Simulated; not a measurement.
**PtS2F (slab): density, localisation and related maps**

Input file:

```
crystal:
  lattice:
    - [3.5415277692, 0.0, 0.0]
    - [-1.7707638846, 3.0670530163, 0.0]
    - [0.0, 0.0, 17.9835301295]
  atoms:
    - { symbol: S, position: [0.6666666667, 0.3333333333, 0.2224257402] }
    - { symbol: Pt, position: [0.0, 0.0, 0.2914758686] }
    - { symbol: S, position: [0.3333333333, 0.6666666667, 0.360525997] }
    - { symbol: F, position: [0.6666666667, 1.3333333333, 0.3275690958], spin: 1.0 }
basis:
  ecutwfc: 420
kpoints:
  mp_grid: { grid: [9, 9, 1] }
hamiltonian:
  xc: pbe
  pseudopotentials: { kind: paw, paw: { folder: soft_1 } }
  dispersion: d3bj
scf:
  occupations: { method: gaussian, width: 0.05 }
output:
  forces: true
  eigenvalues: true
  populations: true
  write_density: true
  write_potential: true
  elf: true
  volumetric_format: npy
magnetization:
  spin_polarized: true
relax:
  adjacent_minimum: "off"
  f_tol: 0.025
  max_steps: 16
  constraints: [{ sites: [0, 1, 2] }, { sites: [3], fix: xy }]
efield:
  axis: 3
  dipole_correction: true
  ramp_width: 0.04
```

Launched as:

```sh
dft run input.yaml --threads 1 --pin off --max-ram 3072MiB --backend cpu --events-out ev --progress --plain --runs-dir out
```

The fields are those of the run's last geometry, not of the input's.

A point of a scan over the structure, not its minimum; not relaxed (largest force 0.8 eV/Å); PAW files of the earlier set (soft_1); the program warned that a starting moment wasn't kept; spin-polarised.

Level of theory: DFT PBE+D3(BJ), scalar-relativistic, plane waves, PAW.

The density is the valence pseudo-density of a PAW calculation; it isn't the true density close to the nuclei.

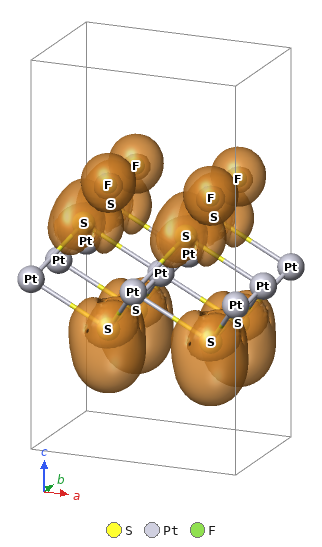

Figure 1. Isosurface of the ELF at 0.75 (orange), seen slightly off an axis. Only the valence region is drawn (cores and ρ < 0.01 e/Å³ removed). Sticks mark near contacts.

Question: Identify the bonds, lone pairs and shells in this picture.

Answer: The surface consists of one region wrapped around F (its valence shell) and two regions wrapped around S (the valence shell of each), counted in one cell of 4 atoms. Counts are for one cell; the picture repeats the cell along the surface. Profiles from the grid: Pt–S (2.39 Å): the ELF peaks at about 0.85 in the valence shell of S, 0.8 Å from its nucleus, and is about 0.45 at the midpoint. S–F (2.41 Å): the ELF peaks at about 0.80 in the valence shell of S, 0.8 Å from its nucleus, and drops to about 0.15 between the two atoms: no shared electron pair shows on this line.

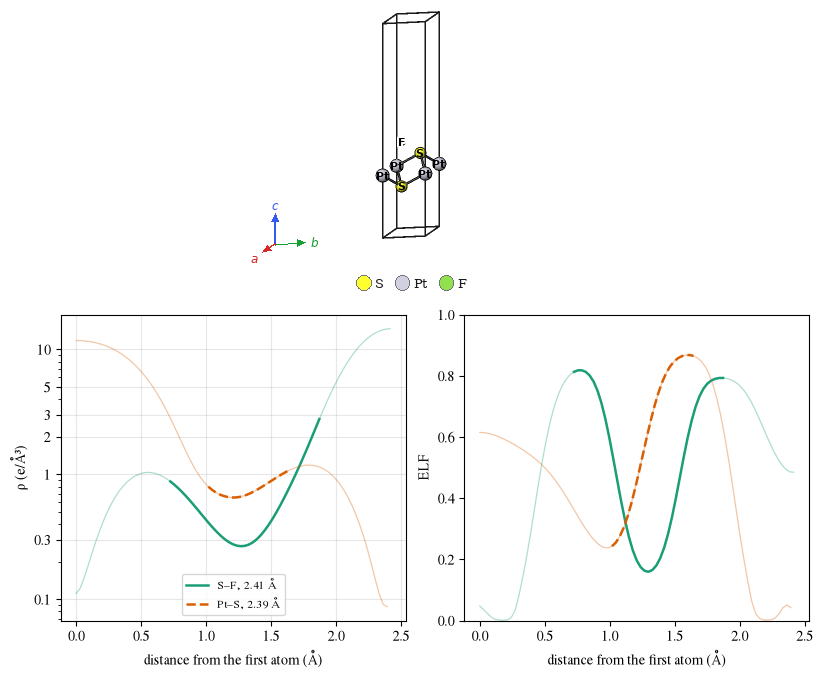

Figure 2. Valence electron density and ELF along straight lines between neighbouring atoms. Thin, pale parts lie inside the atomic spheres. The structure is drawn too.

Question: Compare the contacts.

Answer: S–F (2.41 Å): the density is about 0.28 e/Å³ at the midpoint; the ELF peaks at about 0.80 in the valence shell of S, 0.8 Å from its nucleus, and drops to about 0.15 between the two atoms: no shared electron pair shows on this line.
Pt–S (2.39 Å): ρ at the midpoint is about 0.65 e/Å³; the ELF peaks at about 0.85 in the valence shell of S, 0.8 Å from its nucleus, and is about 0.45 at the midpoint.

Question: Does the calculation make it a metal, or give it a gap?

Answer: It is gapless in this calculation (a metal or semimetal).

Cost: a run of the PBE+D3(BJ) relaxation behind this (4 atoms in its input) took 4.8 min of wall time on one thread of Arm Neoverse V2, with a peak memory of 0.44 GiB. The host was shared with other jobs. The program was a development build.
